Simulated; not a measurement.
# CdS (Greenockite, P6_3mc): pressure against volume, fitted and tested on a withheld row

The database entry behind the starting cell differs from later determinations by our own check (about 0.35 % long), so it need not match the best structure at ambient conditions.

System: CdS (Greenockite, P6_3mc), 2 S and 2 Cd in the cell. From the study “Phonons of CdS (Greenockite, P6_3mc) against volume”.

Method: DFT LDA, scalar-relativistic, plane waves, PAW; PAW set soft_1. Settings shared by all rows: cutoff 420 eV. The PAW files were made for PBE; the program adapts parts of them to the functional of the run, but their partial waves stay those of PBE, an approximation that was not tested in this session. Only the zone centre was solved, so an instability at another wavevector cannot show here.

Each row is one cell with its response, relaxed at fixed volume as far as symmetry leaves anything free; energies are extrapolated to zero smearing, and E0 is that at rest; the axis is the Cartesian z axis of the cell; shape and atoms are relaxed in each cell where symmetry leaves them free.

Results; the value marked ? is withheld:

```tsv
volume (Å³/atom)	pressure (GPa)
21.469	9.07
21.946	?
22.423	4.83
22.9	3.03
23.377	1.43
23.616	0.70
23.854	0.00
24.331	-1.28
24.808	-2.43
25.286	-3.45
```

Choose a law, fit it, and give the withheld pressure (volume = 21.946 Å³/atom).

**Law.** The bulk modulus is B = −dP/d ln V, and it changes with volume, so the pressure is fitted as a parabola in u = ln(V/23.616). In symbols, P = c0 + c1 u + c2 u², with pressure in GPa.

**Fit.** Least squares on 9 rows gives c0 = 0.68638, c1 = -71.7123 and c2 = 168.453.

```tsv
volume (Å³/atom)	u	computed	fit	computed − fit
21.469	-0.095314	9.07	9.052	0.018
22.423	-0.051837	4.83	4.856	-0.026
22.9	-0.030788	3.03	3.054	-0.024
23.377	-0.010172	1.43	1.433	-0.003
23.616	0	0.70	0.686	0.014
23.854	0.010027	0.00	-0.016	0.016
24.331	0.029827	-1.28	-1.303	0.023
24.808	0.049242	-2.43	-2.436	0.006
25.286	0.068326	-3.45	-3.427	-0.023
```

At V = 23.616, where u = 0, the slope gives B = −dP/d ln V = 71.7 GPa. The fit crosses zero pressure at u = 0.0098, V = 23.85 Å³/atom.

**Prediction.** At volume = 21.946 Å³/atom, u = -0.07334, so the law predicts 6.852 GPa. The computed value is 6.83 GPa, 0.022 below the prediction (0.3 % of it). The row lies between fitted rows, so this is an interpolation. The miss is about equal to the rms residual of the fit, 0.019.

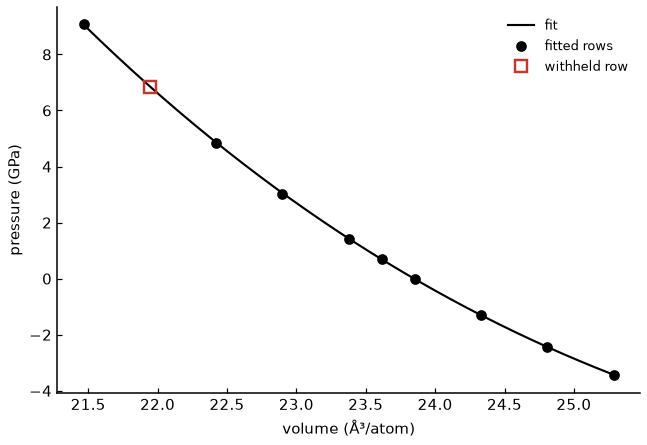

The rows, the fitted law and the withheld row.

Measured cost of this study's runs, whether or not they are used above (LDA, CdS, 4 atoms, cutoff 420 eV), all on 4 threads of Intel Xeon 6975P-C (Granite Rapids), shared host:

| run | k-mesh | runs | wall time |
| --- | --- | --- | --- |
| cell relaxation | 9×9×4 | 1 | 5.4 s |
| cell relaxation | 15×15×8 | 10 | 8.6 to 21 s each |
| DFPT phonons and Raman tensors | 15×15×8 | 1 | 9.5 min |
| DFPT phonons | 15×15×8 | 9 | 2.9 to 3.7 min each |

[Logs are printed without paths, hosts, clocks, repeated set-up lines and the standing remarks that a program may print on its own settings, such as how far it seeks lower states.]

[Hosts, paths, dates, database ids (printed as entryN), source tags and the programs' standing remarks are cut or masked in the printed files.]
